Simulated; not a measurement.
# Run report: Pt₃C, geometry relaxation (part 1 of 2)

The run: geometry relaxation of Pt₃C (slab, 4 atoms in the cell). Method and program: DFT PBE, scalar-relativistic, plane waves, PAW, PAW set soft_1, no spin polarisation.

The structure derives from an entry of the Crystallography Open Database. The input holds or restrains some coordinates. Forces given for the steps count only the free coordinates. Figures and captions count atoms from 1; the log counts them from 0 in places.

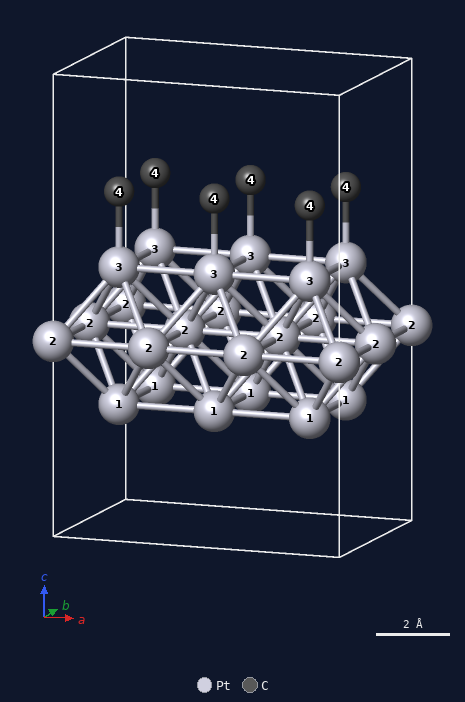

Fig. 1: The starting structure (ball-and-stick view of the 3 × 2 repeat of the cell, with the vacuum cut short, seen slightly off an axis; atoms are numbered from 1 in the order of the input). An atom can appear more than once, as a periodic image.

Input file
```yaml
crystal:
  lattice:
    - [2.807164065, 0.0, 0.0]
    - [0.0, 2.807164065, 0.0]
    - [0.0, 0.0, 19.3513901296]
  atoms:
    - { symbol: Pt, position: [0.5, 0.5, 0.2067034964] }
    - { symbol: Pt, position: [0.0, 0.0, 0.30625055] }
    - { symbol: Pt, position: [0.5, 0.5, 0.4057274478] }
    - { symbol: C, position: [0.5, 0.5, 0.5152803009] }
basis:
  ecutwfc: 420
kpoints:
  mp_grid: { grid: [9, 9, 1] }
hamiltonian:
  xc: pbe
  pseudopotentials: { kind: paw, paw: { folder: soft_1 } }
scf:
  occupations: { method: gaussian, width: 0.1 }
output:
  forces: true
  eigenvalues: true
relax:
  adjacent_minimum: "off"
  f_tol: 0.025
  max_steps: 16
  constraints: [{ sites: [0, 1, 2] }, { sites: [3], fix: xy }]
efield:
  axis: 3
  dipole_correction: true
  ramp_width: 0.04
```

Launch command:
```bash
dft run input.yaml --threads 1 --pin off --max-ram 3072MiB --backend cpu --events-out ev --progress --plain --runs-dir out
```

Output
```
Engine: dft, x86_64-unknown-linux-gnu
Pseudopotentials: kind: paw
Pseudopotential: Pt, paw, valence charge 18, recommended cutoff 420 eV (normal), [file]
Pseudopotential: C, paw, valence charge 4, recommended cutoff 420 eV (normal), [file]
Functional definition: PBE
  parameter kappa = 0.804
  parameter beta = 0.06672455060314922
  exchange = pbe_x(kappa = kappa, mu = beta*pi^2/3)
  correlation = pbe_c(beta = beta)
Crystal: 4 atoms, lattice volume = 152.492 Å³
Basis set: ecut = 420 eV, 2997 PW (Γ), exchange–correlation on 40×40×270 points (8 copies of the dense FFT grid, shifted against one another)
Bands: 35, of which v1, the nominal top of the filled ones, is band 29 counted from 1 (28 counted from 0)
Symmetry: 8 space group operations
Space group: P4mm (ITA 99), of the structure as read, at distance tolerance 5.3e-5 Å
k-points: 15 of 81
Non-local potential: Pt, projectors of the file, l = 0: 3, l = 1: 2, l = 2: 2, l = 3: 1
Non-local potential: C, projectors of the file, l = 0: 2, l = 1: 2, l = 2: 1
PAW form: soft (Blöchl's): semilocal exchange-correlation on the pseudo side does not see the compensation charge
PAW one-centre angular grid: Pt, 590 points (default); XC on 64 Gauss nodes
PAW one-centre angular grid: C, 110 points (default); XC on 64 Gauss nodes
Initial density: superposition of atomic densities (neutral atoms: chi_scale 0, normalization atom)
Initial wavefunctions: pseudopotential atomic-orbital guess
Functional: x = pbe(κ = 0.804, μ = 0.2195149727645171), c = pbe(β = 0.06672455060314922)
SCF iter   1: F=—  HF=-37821.412876 eV  |F-HF|=—  |Δ(HF+E_count)|=         —  Δρ=8.51e-2  dr2=5.00e1  ethr=3.10e-3  p=-0.000 e·Å  D=-5.54e-6 V/Å  ΔV_dip=0.00 eV  dr2_dipole=1.37e1  V_vac-E_F(+/−)=5.06/5.06 eV  ⟨swp⟩=6.3  Hψ=2152  notcnv=0
efield: sawtooth ramp at fractional position 0.8410 (placed from the atoms, in the widest stretch of the axis that holds none; the zero of the levels goes with the place), width 0.0400; the density the first Hamiltonian is built on has a dipole p = -0.000 e·Å; the dipole correction subtracts the counter field D = -5.54e-6 V/Å, which shifts the + side's vacuum level by +0.00 eV against the − side's; the planar-averaged density in the ramp window peaks in size at 7.4e-6 e/Å³
preconditioner: auto → LDOS  [metal: Δε(μ)=0.082 eV  Ē_g=6.031 eV  σ=0.100 eV  W_gap=0.43  n_scr=26 (ndim 8)  ℏωp=17.5 eV  f_vac=0.535  D(μ)=5.22/eV (n_scr^D=42)  β→1.0]
SCF iter   2: F=—  HF=-37819.973727 eV  |F-HF|=—  |Δ(HF+E_count)|=    1.44e0  Δρ=5.36e-2  dr2=1.16e1  ethr=3.10e-3  p=-0.048 e·Å  D=-5.66e-2 V/Å  ΔV_dip=1.10 eV  dr2_dipole=4.12e0  V_vac-E_F(+/−)=7.04/5.94 eV  ⟨swp⟩=3.1  Hψ=1410  notcnv=0  defer=8
SCF iter   3: F=—  HF=-37819.194336 eV  |F-HF|=—  |Δ(HF+E_count)|=   7.79e-1  Δρ=1.15e-2  dr2=4.01e-1  ethr=3.10e-3  p=-0.028 e·Å  D=-3.29e-2 V/Å  ΔV_dip=0.64 eV  dr2_dipole=6.29e-2  V_vac-E_F(+/−)=6.41/5.77 eV  ⟨swp⟩=2.1  Hψ=1050  notcnv=0  defer=12
SCF iter   4: F=—  HF=-37819.137056 eV  |F-HF|=—  |Δ(HF+E_count)|=   5.73e-2  Δρ=3.17e-3  dr2=8.08e-2  ethr=6.92e-4  p=-0.037 e·Å  D=-4.39e-2 V/Å  ΔV_dip=0.85 eV  dr2_dipole=1.48e-4  V_vac-E_F(+/−)=6.52/5.67 eV  ⟨swp⟩=2.1  Hψ=905  notcnv=0  defer=12
SCF iter   5: F=—  HF=-37819.132601 eV  |F-HF|=—  |Δ(HF+E_count)|=   4.45e-3  Δρ=1.67e-3  dr2=3.06e-2  ethr=1.39e-4  p=-0.037 e·Å  D=-4.35e-2 V/Å  ΔV_dip=0.84 eV  dr2_dipole=1.04e-2  V_vac-E_F(+/−)=6.59/5.75 eV  ⟨swp⟩=2.1  Hψ=766  notcnv=0  defer=12
SCF iter   6: F=—  HF=-37819.132355 eV  |F-HF|=—  |Δ(HF+E_count)|=   2.46e-4  Δρ=8.50e-4  dr2=6.35e-3  ethr=5.28e-5  p=-0.038 e·Å  D=-4.46e-2 V/Å  ΔV_dip=0.86 eV  dr2_dipole=1.89e-3  V_vac-E_F(+/−)=6.61/5.75 eV  ⟨swp⟩=1.3  Hψ=518  notcnv=0  defer=12
SCF iter   7: F=—  HF=-37819.132330 eV  |F-HF|=—  |Δ(HF+E_count)|=   2.53e-5  Δρ=2.54e-4  dr2=3.03e-4  ethr=1.09e-5  p=-0.038 e·Å  D=-4.57e-2 V/Å  ΔV_dip=0.88 eV  dr2_dipole=2.88e-10  V_vac-E_F(+/−)=6.63/5.75 eV  ⟨swp⟩=1.8  Hψ=637  notcnv=0  defer=12
SCF iter   8: F=—  HF=-37819.132365 eV  |F-HF|=—  |Δ(HF+E_count)|=   3.53e-5  Δρ=1.09e-4  dr2=4.05e-5  ethr=5.22e-7  p=-0.039 e·Å  D=-4.63e-2 V/Å  ΔV_dip=0.90 eV  dr2_dipole=2.94e-6  V_vac-E_F(+/−)=6.64/5.75 eV  ⟨swp⟩=2.0  Hψ=740  notcnv=0  defer=12
SCF iter   9: F=-37819.132367 eV  HF=-37819.132373 eV  |F-HF|=6.02e-6  |Δ(HF+E_count)|=   7.53e-6  Δρ=4.01e-5  dr2=7.14e-6  ethr=2.69e-8  p=-0.039 e·Å  D=-4.65e-2 V/Å  ΔV_dip=0.90 eV  dr2_dipole=5.46e-7  V_vac-E_F(+/−)=6.65/5.75 eV  ⟨swp⟩=11.8  Hψ=2492  notcnv=0
SCF 1 converged in 9 iterations: F = -37819.132367 eV  dr2 = 7.14e-6
  greatest PAW one-centre occupation: 1.000 electrons in one spin orbital (limit 2), on the Pt atom at site 2 (counted from 0), in its partial waves of l = 0
relax step   1: F+E_penalty+E_count = -37819.13236666 eV  Δ(F+E_penalty+E_count) = +0.000e0 eV  max|allowed force component| = 3.583e0 eV/Å  Δτ_max = 0.0000 Å  (9 SCF iters, dr2 threshold 1.56e-5 eV, accepted)
Initial density: handed on by an earlier stage of this run
Initial wavefunctions: those handed on with the density
iter 1 solved again at ethr=1.59e-3 eV; its pass at ethr=3.10e-3 eV (dr2=9.20e-1 eV) is discarded
SCF iter   1: F=—  HF=-37819.883567 eV  |F-HF|=—  |Δ(HF+E_count)|=         —  Δρ=1.73e-2  dr2=8.74e-1  ethr=1.59e-3  p=-0.039 e·Å  D=-4.65e-2 V/Å  ΔV_dip=0.90 eV  dr2_dipole=2.29e-2  V_vac-E_F(+/−)=6.61/5.72 eV  ⟨swp⟩=1.0  Hψ=1941  notcnv=0  defer=11
efield: sawtooth ramp at fractional position 0.8410 (handed on by an earlier solve), width 0.0400; the density the first Hamiltonian is built on has a dipole p = -0.039 e·Å; the dipole correction subtracts the counter field D = -4.65e-2 V/Å, which shifts the + side's vacuum level by +0.90 eV against the − side's; the planar-averaged density in the ramp window peaks in size at 7.7e-6 e/Å³
preconditioner: auto → LDOS  [metal: Δε(μ)=0.039 eV  Ē_g=6.466 eV  σ=0.100 eV  W_gap=0.21  n_scr=26 (ndim 8)  ℏωp=17.5 eV  f_vac=0.545  D(μ)=5.04/eV (n_scr^D=42)  β→1.0]
SCF iter   2: F=—  HF=-37819.842790 eV  |F-HF|=—  |Δ(HF+E_count)|=   4.08e-2  Δρ=7.91e-3  dr2=3.67e-1  ethr=1.51e-3  p=-0.038 e·Å  D=-4.48e-2 V/Å  ΔV_dip=0.87 eV  dr2_dipole=1.10e-1  V_vac-E_F(+/−)=6.63/5.76 eV  ⟨swp⟩=2.1  Hψ=770  notcnv=0  defer=11
SCF iter   3: F=—  HF=-37819.818782 eV  |F-HF|=—  |Δ(HF+E_count)|=   2.40e-2  Δρ=2.59e-3  dr2=3.61e-2  ethr=6.32e-4  p=-0.035 e·Å  D=-4.14e-2 V/Å  ΔV_dip=0.80 eV  dr2_dipole=1.65e-3  V_vac-E_F(+/−)=6.55/5.75 eV  ⟨swp⟩=2.0  Hψ=901  notcnv=0  defer=11
SCF iter   4: F=—  HF=-37819.816158 eV  |F-HF|=—  |Δ(HF+E_count)|=   2.62e-3  Δρ=1.14e-3  dr2=3.31e-3  ethr=6.23e-5  p=-0.032 e·Å  D=-3.85e-2 V/Å  ΔV_dip=0.75 eV  dr2_dipole=1.39e-4  V_vac-E_F(+/−)=6.51/5.77 eV  ⟨swp⟩=2.1  Hψ=806  notcnv=0  defer=11
SCF iter   5: F=—  HF=-37819.815344 eV  |F-HF|=—  |Δ(HF+E_count)|=   8.14e-4  Δρ=3.62e-4  dr2=3.52e-4  ethr=5.70e-6  p=-0.033 e·Å  D=-3.88e-2 V/Å  ΔV_dip=0.75 eV  dr2_dipole=7.25e-7  V_vac-E_F(+/−)=6.51/5.76 eV  ⟨swp⟩=2.6  Hψ=805  notcnv=0  defer=11
SCF iter   6: F=—  HF=-37819.815401 eV  |F-HF|=—  |Δ(HF+E_count)|=   5.64e-5  Δρ=1.74e-4  dr2=1.22e-4  ethr=6.07e-7  p=-0.032 e·Å  D=-3.81e-2 V/Å  ΔV_dip=0.74 eV  dr2_dipole=2.16e-5  V_vac-E_F(+/−)=6.50/5.76 eV  ⟨swp⟩=2.0  Hψ=788  notcnv=0  defer=11
SCF iter   7: F=-37819.815392 eV  HF=-37819.815397 eV  |F-HF|=5.10e-6  |Δ(HF+E_count)|=   3.78e-6  Δρ=4.51e-5  dr2=7.42e-6  ethr=1.72e-7  p=-0.032 e·Å  D=-3.79e-2 V/Å  ΔV_dip=0.73 eV  dr2_dipole=2.08e-6  V_vac-E_F(+/−)=6.49/5.76 eV  ⟨swp⟩=9.1  Hψ=2520  notcnv=0
SCF 2 converged in 7 iterations: F = -37819.815392 eV  dr2 = 7.42e-6
relax step   2: F+E_penalty+E_count = -37819.81539173 eV  Δ(F+E_penalty+E_count) = -6.830e-1 eV  max|allowed force component| = 3.190e0 eV/Å  Δτ_max = 0.1934 Å  (7 SCF iters, dr2 threshold 1.00e-4 eV, accepted)
iter 1 solved again at ethr=1.95e-3 eV; its pass at ethr=3.10e-3 eV (dr2=1.13e0 eV) is discarded
SCF iter   1: F=—  HF=-37820.252627 eV  |F-HF|=—  |Δ(HF+E_count)|=         —  Δρ=1.95e-2  dr2=1.06e0  ethr=1.95e-3  p=-0.032 e·Å  D=-3.79e-2 V/Å  ΔV_dip=0.73 eV  dr2_dipole=1.87e-2  V_vac-E_F(+/−)=6.44/5.70 eV  ⟨swp⟩=1.0  Hψ=2109  notcnv=0  defer=10
efield: sawtooth ramp at fractional position 0.8410 (handed on by an earlier solve), width 0.0400; the density the first Hamiltonian is built on has a dipole p = -0.032 e·Å; the dipole correction subtracts the counter field D = -3.79e-2 V/Å, which shifts the + side's vacuum level by +0.73 eV against the − side's; the planar-averaged density in the ramp window peaks in size at 7.8e-6 e/Å³
preconditioner: auto → LDOS  [metal: Δε(μ)=0.019 eV  Ē_g=6.890 eV  σ=0.100 eV  W_gap=0.11  n_scr=26 (ndim 8)  ℏωp=17.5 eV  f_vac=0.555  D(μ)=4.22/eV (n_scr^D=12)  β→1.0]
SCF iter   2: F=—  HF=-37820.223297 eV  |F-HF|=—  |Δ(HF+E_count)|=   2.93e-2  Δρ=1.15e-2  dr2=9.27e-1  ethr=1.83e-3  p=-0.025 e·Å  D=-2.97e-2 V/Å  ΔV_dip=0.57 eV  dr2_dipole=2.43e-1  V_vac-E_F(+/−)=6.33/5.76 eV  ⟨swp⟩=2.3  Hψ=855  notcnv=0  defer=10
SCF iter   3: F=—  HF=-37820.154983 eV  |F-HF|=—  |Δ(HF+E_count)|=   6.83e-2  Δρ=2.89e-3  dr2=5.16e-2  ethr=1.60e-3  p=-0.021 e·Å  D=-2.47e-2 V/Å  ΔV_dip=0.48 eV  dr2_dipole=9.72e-3  V_vac-E_F(+/−)=6.24/5.76 eV  ⟨swp⟩=2.1  Hψ=926  notcnv=0  defer=10
SCF iter   4: F=—  HF=-37820.152591 eV  |F-HF|=—  |Δ(HF+E_count)|=   2.39e-3  Δρ=1.42e-3  dr2=8.24e-3  ethr=8.90e-5  p=-0.018 e·Å  D=-2.08e-2 V/Å  ΔV_dip=0.40 eV  dr2_dipole=5.17e-4  V_vac-E_F(+/−)=6.17/5.76 eV  ⟨swp⟩=2.5  Hψ=857  notcnv=0  defer=10
SCF iter   5: F=—  HF=-37820.150844 eV  |F-HF|=—  |Δ(HF+E_count)|=   1.75e-3  Δρ=3.00e-4  dr2=5.84e-4  ethr=1.42e-5  p=-0.017 e·Å  D=-2.07e-2 V/Å  ΔV_dip=0.40 eV  dr2_dipole=1.94e-4  V_vac-E_F(+/−)=6.16/5.76 eV  ⟨swp⟩=2.1  Hψ=797  notcnv=0  defer=10
SCF iter   6: F=—  HF=-37820.150798 eV  |F-HF|=—  |Δ(HF+E_count)|=   4.61e-5  Δρ=1.28e-4  dr2=3.66e-5  ethr=1.72e-7  p=-0.017 e·Å  D=-2.06e-2 V/Å  ΔV_dip=0.40 eV  dr2_dipole=3.05e-6  V_vac-E_F(+/−)=6.16/5.76 eV  ⟨swp⟩=10.3  Hψ=3026  notcnv=0
SCF iter   7: F=-37820.150802 eV  HF=-37820.150807 eV  |F-HF|=4.54e-6  |Δ(HF+E_count)|=   9.52e-6  Δρ=5.50e-5  dr2=8.08e-6  ethr=6.31e-8  p=-0.017 e·Å  D=-2.04e-2 V/Å  ΔV_dip=0.40 eV  dr2_dipole=4.26e-8  V_vac-E_F(+/−)=6.15/5.76 eV  ⟨swp⟩=7.7  Hψ=2019  notcnv=0
SCF 3 converged in 7 iterations: F = -37820.150802 eV  dr2 = 8.08e-6
relax step   3: F+E_penalty+E_count = -37820.15080249 eV  Δ(F+E_penalty+E_count) = -3.354e-1 eV  max|allowed force component| = 5.772e-1 eV/Å  Δτ_max = 0.1950 Å  (7 SCF iters, dr2 threshold 1.00e-4 eV, accepted)
```

Time and hardware: the PBE relaxation behind this (4 atoms in its input) took 18 s of wall time on one thread of Intel Xeon 6975P-C (Granite Rapids), with a peak memory of 0.41 GiB. The host was shared with other jobs. The program was a development build.
